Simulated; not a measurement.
# Run report: C3H7I, phonon calculation

System: C3H7I, SMILES CC(C)I.
Method: RKS PBE0-D4/def2-TZVP.

The geometry comes from this level: PBE0-D4/def2-TZVP. Figures and captions count atoms from 1; the log counts them from 0 in places.

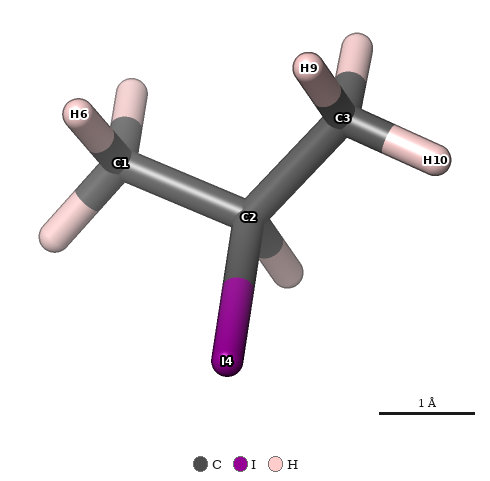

Fig. 1: The input geometry (stick view, seen at a tilt; atoms are numbered from 1 in the order of the input). Bond lengths as drawn: C–C 1.51 Å, C–H 1.09 to 1.10 Å and C–I 2.17 Å.

## Input
```yaml
crystal:
  periodic: [false, false, false]
  atoms:
    - {symbol: C, position_ang: [0.028814, 0.879912, -0.947036]}
    - {symbol: C, position_ang: [-0.209082, -0.436791, -0.247896]}
    - {symbol: C, position_ang: [0.411533, -0.510637, 1.126325]}
    - {symbol: I, position_ang: [-2.344582, -0.801415, -0.098253]}
    - {symbol: H, position_ang: [-0.424857, 0.902585, -1.937978]}
    - {symbol: H, position_ang: [-0.373106, 1.712288, -0.365609]}
    - {symbol: H, position_ang: [1.107796, 1.035377, -1.059659]}
    - {symbol: H, position_ang: [0.122634, -1.269579, -0.867655]}
    - {symbol: H, position_ang: [0.022313, 0.275630, 1.776510]}
    - {symbol: H, position_ang: [0.229013, -1.473166, 1.604367]}
    - {symbol: H, position_ang: [1.494924, -0.371202, 1.037584]}
basis:
  gaussian: {orbitals: def2-TZVP}
hamiltonian: {xc: pbe0, dispersion: d4}
phonons: {temperatures: {t_min: 298.15, t_max: 900, t_step: 200}}
```

Hardware: 4 threads of Arm Neoverse V2, 23 GiB of memory available, shared host.

Launched with:
```bash
dft run in.yaml --threads 4 --pin off --events-out ev --progress --plain --max-ram 10444MiB
```

## What the program printed
```
Functional definition: PBE0
  name "PBE0"
  cite "Adamo & Barone, J. Chem. Phys. 110, 6158 (1999) doi:10.1063/1.478522"
  cite "Perdew, Burke & Ernzerhof, Phys. Rev. Lett. 77, 3865 (1996) doi:10.1103/PhysRevLett.77.3865"
  parent pbe
  parameter a = 0.25
  parameter kappa = 0.804
  parameter beta = 0.06672455060314922
  exchange = (1 - a)*pbe_x(kappa = kappa, mu = beta*pi^2/3) + a*exact_x
  correlation = pbe_c(beta = beta)
1266 factors; their error is unknown
mean field evaluation 1: about -11314.1980 eV, gradient 6.4e1 eV
mean field evaluation 2: about -11304.1110 eV, gradient 8.8e1 eV
mean field evaluation 4: about -11323.8533 eV, gradient 5.2e0 eV
mean field evaluation 8: about -11323.8983 eV, gradient 5.2e-2 eV
mean field evaluation 16: about -11324.1501 eV, gradient 3.3e-4 eV
mean field -11324.15007064 eV, -416.1548393114 hartree, gradient 2.0e-5 eV, S^2 0.000000; 0 other end points of the search recorded, 0 dependent functions left out
the calculation of the forces begins
reference -11324.15010030 eV, -416.1548404015 hartree; 25, 25 occupied and 160, 160 virtual orbitals, 1266 factors
these checks for a lower state are left out or cut short: stability, starts, cluster_reference, orbital_swaps, neighbouring_geometries, increment
1266 factors; their error is unknown
mean field -11324.14991685 eV, -416.1548336596 hartree, gradient 1.2e-6 eV, S^2 0.000000; 0 other end points of the search recorded, 0 dependent functions left out
[... from here on the field's lines of each further geometry are left out, up to the last ...]
the calculation of the forces begins
reference -11324.15009050 eV, -416.1548400411 hartree; 25, 25 occupied and 160, 160 virtual orbitals, 1266 factors
these checks for a lower state are left out or cut short: stability, starts, cluster_reference, orbital_swaps, neighbouring_geometries, increment
1266 factors; their error is unknown
mean field evaluation 480: about -11324.1500 eV, gradient 8.0e-7 eV
mean field -11324.15004898 eV, -416.1548385155 hartree, gradient 1.2e-6 eV, S^2 0.000000; 0 other end points of the search recorded, 0 dependent functions left out
the calculation of the forces begins
reference -11324.15007864 eV, -416.1548396055 hartree; 25, 25 occupied and 160, 160 virtual orbitals, 1266 factors
Total energy: -11324.34487095 eV, -416.1619980907 hartree
Atom 0 at     0.028814     0.879912    -0.947036 Å, force    -0.000388    -0.000651     0.000580 eV/Å
Atom 1 at    -0.209082    -0.436791    -0.247896 Å, force     0.000531    -0.000200    -0.000207 eV/Å
Atom 2 at     0.411533    -0.510637     1.126325 Å, force    -0.000666     0.000189    -0.000670 eV/Å
Atom 3 at    -2.344582    -0.801415    -0.098253 Å, force     0.000131     0.000016    -0.000011 eV/Å
Atom 4 at    -0.424857     0.902585    -1.937978 Å, force    -0.000104     0.000279    -0.000268 eV/Å
Atom 5 at    -0.373106     1.712288    -0.365609 Å, force     0.000047     0.000068    -0.000184 eV/Å
Atom 6 at     1.107796     1.035377    -1.059659 Å, force     0.000154    -0.000027    -0.000146 eV/Å
Atom 7 at     0.122634    -1.269579    -0.867655 Å, force    -0.000036     0.000702     0.000473 eV/Å
Atom 8 at     0.022313     0.275630     1.776510 Å, force     0.000110    -0.000150     0.000097 eV/Å
Atom 9 at     0.229013    -1.473166     1.604367 Å, force     0.000009    -0.000122     0.000345 eV/Å
Atom 10 at     1.494924    -0.371202     1.037584 Å, force     0.000213    -0.000103    -0.000009 eV/Å
Dipole moment:     0.456003     0.099003    -0.017774 e Å
Vibrations: 250.18 250.65 260.91 284.89 393.11 509.75 905.45 935.93 958.65 1035.03 1154.81 1173.18 1231.10 1351.97 1399.18 1412.30 1470.16 1474.42 1483.02 1494.94 3035.95 3040.38 3105.46 3112.05 3124.26 3146.47 3151.78 cm⁻¹, zero-point energy 2.550725 eV
```

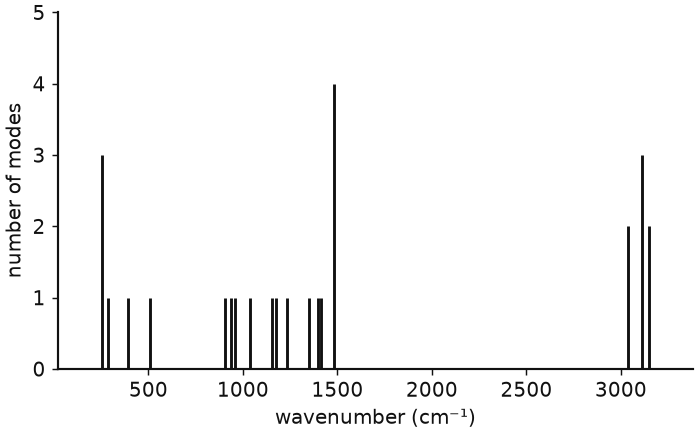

Fig. 2: Harmonic vibrational wavenumbers from the force constants; neighbouring modes closer than 13 cm⁻¹ are counted in one stick. 27 modes from 250 to 3152 cm⁻¹, none imaginary.

## Results in brief

- outcome: converged
- total energy: −11324.3449 eV
- mean-field energy: −11324.1501 eV
- dispersion energy: −0.1948 eV
- largest force (length of the vector): 0.001 eV/Å
- dipole moment: 2.24 D
- wall time: 2 min (CPU time 7.6 min)
- peak memory: 0.47 GiB
